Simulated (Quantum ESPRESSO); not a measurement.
# Structure of Bi₂Pt

Insizwaite (Bi₂Pt) (space group Pa3̄, No. 205), with a = 6.651 Å. The picture shows the structure after relaxing cell and atoms with PBEsol with D3(BJ) dispersion in Quantum ESPRESSO.

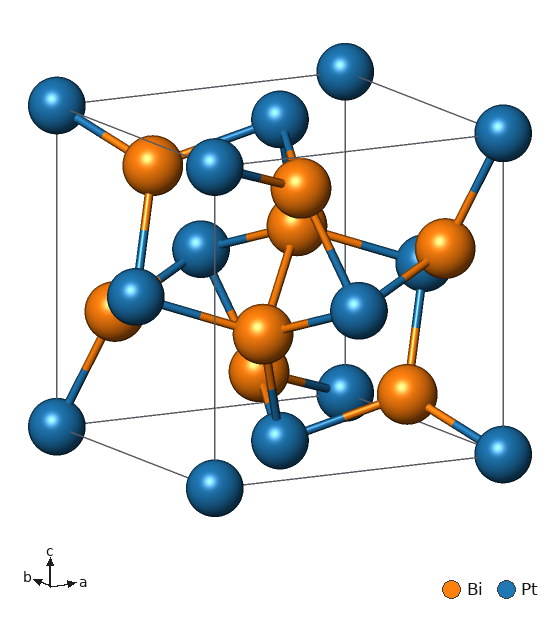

Thin lines mark the conventional cell.

Around each Bi lie three Pt and one Bi, three at 2.75 Å and one at 2.99 Å. Each Pt has six Bi neighbours, 2.75 Å away, at the corners of a distorted octahedron.

The conventional cell holds 4 formula units in 294.3 Å³, which makes a density of 13.84 g/cm³.

Measured cost: 23 min on 4 MPI ranks of Arm Neoverse V2, shared host (Quantum ESPRESSO's pw.x, cell relaxation, PBEsol+D3(BJ), Bi2Pt, 12 atoms, k-mesh 4×4×4, cutoff 1142.9 eV).

[This study's Quantum ESPRESSO runs used version 7.5.]
